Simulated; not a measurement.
# Optical absorption of LiF by PBEsol, r²SCAN and LDA

Griceite (LiF) in the cubic space group Fm3̄m, with a = 4.028 Å. The same cell was run with PBEsol, r²SCAN and LDA on 14 × 14 × 14 k-points with the bands interpolated in between, from independent transitions between the bands. The plot shows ε₂.

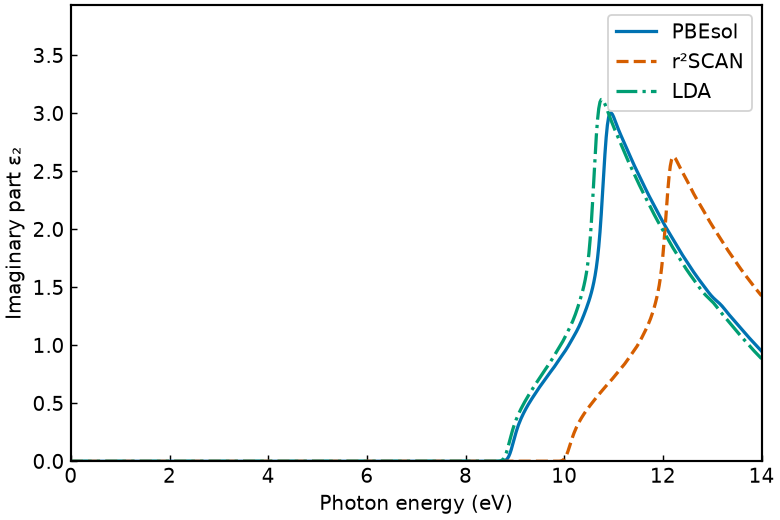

| functional | smallest vertical gap (eV) | ε∞ | one peak of ε₂ (eV) |
| --- | --- | --- | --- |
| PBEsol | 8.92 | 2.12 | 10.9 |
| r²SCAN | 10.07 | 1.98 | 12.2 |
| LDA | 8.84 | 2.15 | 10.8 |

r²SCAN opens the widest vertical gap, 10.07 eV, 1.23 eV more than LDA, and has the lowest ε∞. Moved up by 1.45 eV, the curve of LDA stays within 16 % of the tallest peak from that of r²SCAN. No excitons are included, and in a crystal with so wide a gap they dominate the measured onset. Local fields are left out. All of these functionals as a rule give too small a gap.

Unless a measurement is named, the values are calculated.

Wall times of the underlying runs (SCF, optical response and bands, LiF, 2 atoms, k-mesh 10×10×10, dense mesh 14×14×14), all on 4 threads of Arm Neoverse V2, shared host:

| level | cutoff | wall time |
| --- | --- | --- |
| PBEsol | 420 eV | 2.1 s |
| LDA | 420 eV | 2 s |
| r2SCAN | 500 eV | 3.7 s |
